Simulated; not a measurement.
## Li4Nb4O11 (charge +2): single-point calculation

- system: Li4Nb4O11 (defect cell, 19 atoms in the cell, total charge +2)
- method: DFT PBEsol, scalar-relativistic, plane waves, PAW, PAW set soft_1, no spin polarisation

The structure derives from an entry of the Crystallography Open Database. Figures and captions count atoms from 1; the log counts them from 0 in places.

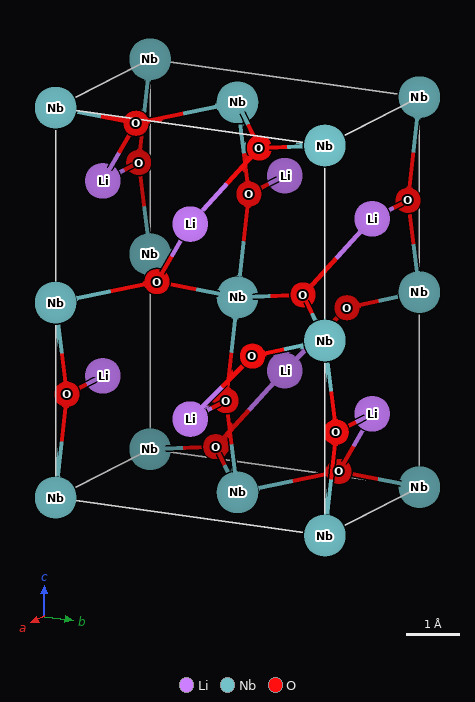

*The structure as given in the input (ball-and-stick view of the cell of the calculation, seen slightly off an axis).*

Input file:
```yaml
crystal:
  lattice:
    - [5.1825903872, 0.0, 0.0]
    - [0.0, 2.9921699552, -4.5492247954]
    - [0.0, 5.9843399104, 4.5492247953]
  atoms:
    - { symbol: Li, position: [0.0, 0.5, 0.25] }
    - { symbol: Li, position: [0.5, 0.0, 0.75] }
    - { symbol: Li, position: [0.0, 0.5, 0.75] }
    - { symbol: Li, position: [0.5, 0.0, 0.25] }
    - { symbol: Nb, position: [0.0, 0.0, 0.0] }
    - { symbol: Nb, position: [0.5, 0.5, 0.5] }
    - { symbol: Nb, position: [0.0, 0.0, 0.5] }
    - { symbol: Nb, position: [0.5, 0.5, 0.0] }
    - { symbol: O, position: [0.8795714442, 0.0, 0.25] }
    - { symbol: O, position: [0.3795714442, 0.5, 0.75] }
    - { symbol: O, position: [0.8102142779, 0.6897857221, 0.9397857221] }
    - { symbol: O, position: [0.8102142779, 0.3102142779, 0.5602142779] }
    - { symbol: O, position: [0.3102142779, 0.8102142779, 0.0602142779] }
    - { symbol: O, position: [0.1204285558, 0.0, 0.75] }
    - { symbol: O, position: [0.6204285558, 0.5, 0.25] }
    - { symbol: O, position: [0.6897857221, 0.8102142779, 0.5602142779] }
    - { symbol: O, position: [0.1897857221, 0.3102142779, 0.0602142779] }
    - { symbol: O, position: [0.0380578558, 0.7444094688, 0.4397857221] }
    - { symbol: O, position: [0.6897857221, 0.1897857221, 0.9397857221] }
total_charge: 2
basis:
  ecutwfc: 420
kpoints:
  mp_grid: { grid: [4, 4, 4] }
hamiltonian:
  xc: pbesol
  pseudopotentials: { kind: paw, paw: { folder: soft_1 } }
scf:
  occupations: { method: gaussian, width: 0.05 }
output:
  forces: true
  stress: true
  eigenvalues: true
  write_density: true
  write_potential: true
  elf: true
  volumetric_format: npy
```

Launch command:
```bash
dft run input.yaml --threads 4 --pin off --max-ram 8192MiB --backend cpu --events-out ev --progress --plain --runs-dir out
```

Log:
```
Warning: [file] the record states the generating functional pbe (its physics header spells it `PBE`), which answers neither for hamiltonian.xc's functional nor for the pbesol family's — results may be inconsistent (PPs are generated against a specific XC)
Warning: [file] the record states the generating functional pbe (its physics header spells it `PBE`), which answers neither for hamiltonian.xc's functional nor for the pbesol family's — results may be inconsistent (PPs are generated against a specific XC)
Warning: [file] the record states the generating functional pbe (its physics header spells it `PBE`), which answers neither for hamiltonian.xc's functional nor for the pbesol family's — results may be inconsistent (PPs are generated against a specific XC)
Engine: dft, aarch64-unknown-linux-gnu
Pseudopotentials: kind: paw
Pseudopotential: Li, paw, valence charge 3, recommended cutoff 420 eV (normal), [file]
Pseudopotential: Nb, paw, valence charge 13, recommended cutoff 420 eV (normal), [file]
Pseudopotential: O, paw, valence charge 6, recommended cutoff 420 eV (normal), [file]
Functional definition: PBEsol
  exchange = pbesol_x
  correlation = pbesol_c
Crystal: 19 atoms, lattice volume = 211.637 Å³
Basis set: ecut = 420 eV, 4163 PW (Γ), exchange–correlation on 72×80×108 points (8 copies of the dense FFT grid, shifted against one another)
Bands: 83, of which v1, the nominal top of the filled ones, is band 64 counted from 1 (63 counted from 0)
Symmetry: 1 space group operations
Space group: P1 (ITA 1), of the structure as read, at distance tolerance 6.0e-5 Å
k-points: 36 of 64 (time reversal used)
Non-local potential: Li, projectors of the file, l = 0: 3, l = 1: 2, l = 2: 1
Non-local potential: Nb, projectors of the file, l = 0: 3, l = 1: 2, l = 2: 2, l = 3: 1
Non-local potential: O, projectors of the file, l = 0: 2, l = 1: 2, l = 2: 1
PAW form: soft (Blöchl's): semilocal exchange-correlation on the pseudo side does not see the compensation charge
PAW frozen core: Nb, regenerated for the run's functional, and the local potential with it (the file was generated under x = pbe(κ = 0.804, μ = 0.2195149727645171), c = pbe(β = 0.06672455060314922))
PAW frozen core: O, regenerated for the run's functional, and the local potential with it (the file was generated under x = pbe(κ = 0.804, μ = 0.2195149727645171), c = pbe(β = 0.06672455060314922))
PAW one-centre angular grid: Li, 110 points (default); XC on 64 Gauss nodes
PAW one-centre angular grid: Nb, 590 points (default); XC on 64 Gauss nodes
PAW one-centre angular grid: O, 110 points (default); XC on 64 Gauss nodes
Initial density: superposition of atomic densities (chi_scale 0.1, normalization cell, long waves kept (reshape's long-wave potential 0.24 eV rms))
Initial wavefunctions: pseudopotential atomic-orbital guess
Functional: x = pbesol(κ = 0.804, μ = 0.12345679012345678), c = pbesol(β = 0.046)
SCF iter   1: F=—  HF=-24998.145596 eV  |F-HF|=—  |Δ(HF+E_count)|=         —  Δρ=1.08e-1  dr2=2.59e1  ethr=3.10e-3  ⟨swp⟩=5.9  Hψ=11616  notcnv=0  defer=124
preconditioner: auto → Resta (q_TF=auto, 2.509 Å⁻¹)  ε∞=5.1  [insulator: Δε(μ)=3.133 eV  Ē_g=11.788 eV  σ=0.050 eV  W_gap=1.00  n_scr=50 (ndim 8)  ℏωp=23.9 eV  f_vac=0.000  D(μ)=0.00/eV (n_scr^D=0)  ε∞_Penn≈5.1]
SCF iter   2: F=—  HF=-24993.610443 eV  |F-HF|=—  |Δ(HF+E_count)|=    4.54e0  Δρ=4.64e-2  dr2=5.41e0  ethr=3.10e-3  ⟨swp⟩=2.0  Hψ=5630  notcnv=0  defer=526
SCF iter   3: F=—  HF=-24992.581346 eV  |F-HF|=—  |Δ(HF+E_count)|=    1.03e0  Δρ=1.04e-2  dr2=2.64e-1  ethr=3.10e-3  ⟨swp⟩=2.8  Hψ=3913  notcnv=0  defer=526
SCF iter   4: F=—  HF=-24992.550805 eV  |F-HF|=—  |Δ(HF+E_count)|=   3.05e-2  Δρ=2.08e-3  dr2=1.60e-2  ethr=2.06e-4  ⟨swp⟩=3.0  Hψ=5738  notcnv=0  defer=536
SCF iter   5: F=—  HF=-24992.552346 eV  |F-HF|=—  |Δ(HF+E_count)|=   1.54e-3  Δρ=6.69e-4  dr2=1.38e-3  ethr=1.25e-5  ⟨swp⟩=2.0  Hψ=4545  notcnv=0  defer=536
SCF iter   6: F=—  HF=-24992.552567 eV  |F-HF|=—  |Δ(HF+E_count)|=   2.22e-4  Δρ=1.86e-4  dr2=9.50e-5  ethr=1.08e-6  ⟨swp⟩=2.0  Hψ=3698  notcnv=0  defer=536
SCF iter   7: F=—  HF=-24992.552851 eV  |F-HF|=—  |Δ(HF+E_count)|=   2.84e-4  Δρ=5.40e-5  dr2=7.81e-6  ethr=7.43e-8  ⟨swp⟩=2.0  Hψ=4612  notcnv=0  defer=536
SCF iter   8: F=—  HF=-24992.552854 eV  |F-HF|=—  |Δ(HF+E_count)|=   2.74e-6  Δρ=1.65e-5  dr2=7.50e-7  ethr=6.10e-9  ⟨swp⟩=2.0  Hψ=4626  notcnv=0  defer=536
SCF iter   9: F=-24992.552854 eV  HF=-24992.552854 eV  |F-HF|=4.71e-9  |Δ(HF+E_count)|=   1.98e-7  Δρ=4.42e-6  dr2=5.33e-8  ethr=7.81e-11  ⟨swp⟩=16.7  Hψ=23265  notcnv=0
SCF 1 converged in 9 iterations: F = -24992.552854 eV  dr2 = 5.33e-8
  greatest PAW one-centre occupation: 1.000 electrons in one spin orbital (limit 2), on the Li atom at site 0 (counted from 0), in its partial waves of l = 0
SCF converged after 9 iterations
Free energy (F): -24992.552854 eV
Harris-Foulkes:  -24992.552854 eV  (|F-HF|=4.71e-9)
Internal energy: -24992.552854 eV  (E = F + TS)
E sigma→0 (E₀):  -24992.552854 eV
Fermi energy:    7.977533 eV
--- Per-component energies (eV) ---
  E_band       = -1091.705366
  E_kinetic    = 3388.808424
  E_local      = -8686.750645  (includes V_loc(G=0)·N_el)
  E_nonlocal   = 866.771273
  E_hartree    = 3084.639416
  E_xc         = -1455.825740
  E_vxc        = -1823.052765  (∫ρ·V_xc dr)
  E_paw        = -13913.854076  (= ΣΔE_a)
  E_vpaw       = -1006.768735  (= ΣTr[D̂ρ^β])
  E_aug_tail   = 0.009283  (compensation charges beyond the density's cutoff)
  E_ewald      = -8277.493794
  E_core_change = 1.143005  (= ΣΔE_core)
  E_smearing   = -0.000000  (= −TS)
  E_closure    = -0.000000  (closes the sum)
  E_deformation_potential = 34.210346  (in the stress; not in F)
  Σ components = -24992.552854   (vs F -24992.552854, Δ=0.00e0)
--- Forces (eV/Å), atoms counted from 1 ---
  atom   1  Li    -0.60905445    -0.98714438    -0.55808676
  atom   2  Li     0.10693924     0.65938417     0.59517066
  atom   3  Li    -0.25050621     0.59169562     0.41086829
  atom   4  Li     0.74133232    -1.24003148    -0.52830505
  atom   5  Nb    -0.45299002     0.08560561     0.22429314
  atom   6  Nb     5.93360283     3.40968914    -0.70367557
  atom   7  Nb    -3.37927585    18.15261870   -12.87027246
  atom   8  Nb     0.38432083    -0.37033206    -0.19120522
  atom   9  O     -0.11056613     0.41282732    -1.85547963
  atom  10  O     -0.37313113    -2.82121119    -1.70046330
  atom  11  O     -0.35082647    -0.07480731     0.14000901
  atom  12  O     -4.13392798     1.32539622    -3.07395864
  atom  13  O      0.22241197     0.18896391     0.39290591
  atom  14  O      0.62685870    -0.71375554    -0.90110328
  atom  15  O     -1.39261329     2.00848014     1.94557500
  atom  16  O     -5.22833663    -0.34126969     1.46339967
  atom  17  O      0.31473413     0.53455843     0.08961084
  atom  18  O      8.19323374   -21.08244563    17.45902944
  atom  19  O     -0.24214977     0.26168629    -0.33828772
  max |Σ_I F_I| component: 9.17e-5 eV/Å
--- Stress (GPa, compression-positive) ---
        7.948349      -4.904218       4.109276
       -4.904210      23.161850     -14.496136
        4.109271     -14.496134      18.247975
  P = ⅓ Tr σ = 16.4527 GPa (164.527 kbar)
--- Band table (eV; the first three rows and the last of 36) ---
  k-point 0: bands = ["-48.3268", "-47.0872", "-46.6235", "-46.4232", "-35.6155", "-34.9042", "-34.4801", "-34.4078", "-25.7957", "-24.5486", "-24.4511", "-24.3300", "-23.0997", "-22.9665", "-22.9299", "-22.8329", "-22.8156", "-22.6441", "-22.5886", "-22.5533", "-10.2703", "-9.7856", "-9.7192", "-9.0704", "-8.8563", "-8.6047", "-8.5469", "-8.1732", "-7.7336", "-7.4480", "-7.3806", "0.8265", "1.3445", "1.5626", "2.0711", "2.6533", "2.7576", "2.9584", "3.1365", "3.2936", "3.4832", "3.7328", "4.1570", "4.6070", "4.6949", "5.0137", "5.1871", "5.2644", "5.4240", "5.5137", "5.7576", "5.8152", "6.0447", "6.1285", "6.2285", "6.4114", "6.4474", "6.8173", "6.9145", "6.9843", "7.2031", "7.4736", "7.5266", "7.6629", "8.2749", "9.1702", "9.5674", "9.7060", "10.2792", "10.5601", "10.9870", "11.4365", "11.6987", "12.0682", "12.2203", "12.4487", "13.1816", "13.5443", "13.7299", "14.5135", "15.3711", "15.4238", "15.7869"]
  k-point 1: bands = ["-48.3268", "-47.0872", "-46.6235", "-46.4233", "-35.6155", "-34.9042", "-34.4801", "-34.4078", "-25.7956", "-24.5486", "-24.4511", "-24.3269", "-23.0992", "-22.9710", "-22.9122", "-22.8331", "-22.8156", "-22.6633", "-22.5892", "-22.5537", "-10.2577", "-9.7394", "-9.6169", "-8.9956", "-8.7937", "-8.7204", "-8.6053", "-8.1728", "-7.9383", "-7.4479", "-7.3819", "0.8299", "1.3889", "1.6085", "2.4539", "2.8042", "2.8385", "3.0123", "3.2222", "3.3036", "3.5823", "3.7981", "4.0388", "4.2102", "4.4624", "4.7650", "4.9974", "5.2970", "5.3757", "5.6193", "5.7295", "5.8478", "6.0033", "6.0889", "6.1630", "6.3500", "6.5478", "6.7436", "6.8060", "6.8884", "7.2462", "7.4767", "7.5355", "7.6687", "8.2707", "9.1709", "9.7684", "9.9268", "10.4191", "10.6436", "11.0100", "11.4321", "11.6261", "11.9470", "12.2412", "12.6286", "13.1690", "13.4754", "13.7044", "14.6610", "15.1770", "15.3597", "15.8897"]
  k-point 2: bands = ["-48.3268", "-47.0872", "-46.6235", "-46.4233", "-35.6155", "-34.9042", "-34.4801", "-34.4078", "-25.7956", "-24.5485", "-24.4511", "-24.3239", "-23.0988", "-22.9756", "-22.8909", "-22.8333", "-22.8157", "-22.6862", "-22.5896", "-22.5540", "-10.2479", "-9.7346", "-9.2784", "-9.1816", "-8.9002", "-8.6090", "-8.4508", "-8.3495", "-8.1663", "-7.4478", "-7.3832", "0.8328", "1.4287", "1.6516", "2.8338", "2.8720", "3.2095", "3.2781", "3.3107", "3.4396", "3.5906", "3.6608", "3.8447", "3.9842", "4.2899", "4.4209", "4.5839", "5.1471", "5.4125", "5.5411", "5.6812", "5.8958", "5.9793", "6.0970", "6.2065", "6.3001", "6.3806", "6.7606", "6.8735", "6.9460", "7.2154", "7.4793", "7.5437", "7.6787", "8.2508", "9.1663", "10.0209", "10.1817", "10.4529", "11.0032", "11.0185", "11.1933", "11.4496", "11.8638", "12.2656", "12.7378", "13.1608", "13.3974", "13.6994", "14.8370", "15.2934", "15.3585", "15.6289"]
  k-point 35: bands = ["-48.3267", "-47.0872", "-46.6234", "-46.4234", "-35.6155", "-34.9043", "-34.4801", "-34.4078", "-25.7977", "-24.5486", "-24.4525", "-24.3239", "-23.0992", "-22.9757", "-22.8911", "-22.8396", "-22.8255", "-22.6870", "-22.5780", "-22.5535", "-10.0333", "-9.7875", "-9.2426", "-9.1571", "-8.7257", "-8.6342", "-8.4806", "-8.3594", "-8.3256", "-7.5680", "-7.5063", "1.1619", "1.4190", "1.6387", "2.8218", "2.9799", "3.0300", "3.4331", "3.5116", "3.5750", "3.6063", "3.7707", "3.9992", "4.2856", "4.3214", "4.5045", "4.8588", "5.1225", "5.3055", "5.4286", "5.5653", "5.8052", "5.8946", "5.9876", "6.0688", "6.1642", "6.2860", "6.4442", "6.5082", "6.8009", "6.9470", "7.0307", "7.0901", "7.2821", "8.4493", "9.0498", "10.0576", "10.1947", "10.8235", "11.1326", "11.2060", "11.5651", "11.9441", "12.0701", "12.5913", "12.8565", "12.9319", "13.2066", "13.4701", "14.6494", "15.1834", "15.6202", "15.7698"]
```

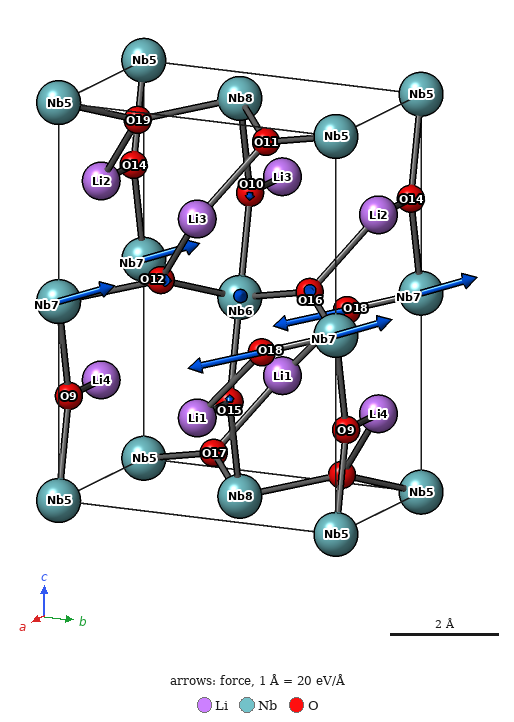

*Forces on the atoms as blue arrows (ball-and-stick view of the cell of the calculation, seen slightly off an axis; atoms are numbered from 1 in the order of the input); the smallest are left out.*

The largest act on O18 (28.57 eV/Å); Nb7 (22.51 eV/Å). The geometry is not a stationary point of this energy.

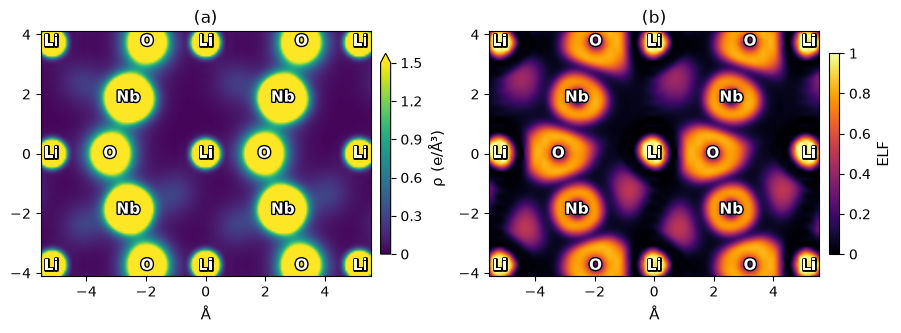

*(a) valence charge density (pseudo); (b) ELF on the (010) plane of the calculation cell.*

Atoms in the plane: Li, Nb and O. Li–O (1.97 Å): ρ at the midpoint is about 0.34 e/Å³; the ELF is about 0.55 at the midpoint. Away from the nuclei the density in this plane falls to 0.02 e/Å³ at its lowest. The strong features right at Li and Nb lie inside the PAW spheres (semicore, d or f shells) and say nothing about bonding. In a PAW calculation such maps are meaningful between the atoms, not at the nuclei.

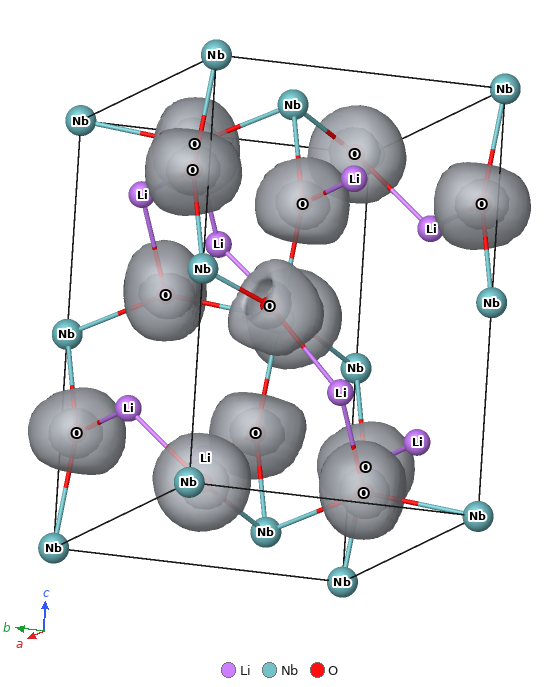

*Isosurface of the electron localisation function at 0.75 (grey), seen at an oblique angle. Only the valence region is drawn (cores and ρ < 0.01 e/Å³ removed). Sticks mark near contacts. The outline is the calculation cell.*

Values along the shortest contacts: Nb–O (1.45 Å): the ELF is about 0.45 at the midpoint. Li–O (1.89 Å): the ELF is about 0.60 at the midpoint.

Key numbers:

```csv
quantity,value
outcome,converged
electrons treated,128
free energy,−24992.5529 eV
Fermi energy,7.978 eV
gap on the k-point mesh,0.55 eV
pressure,16.45 GPa
largest force (length of the vector),28.573 eV/Å
hardware,"4 threads of Arm Neoverse N1, 98 GiB of memory available, shared host"
wall time,41 s (CPU time 2.7 min)
peak memory,0.9 GiB
```

Notes:

Warnings of the run: the PAW datasets were made with another functional.
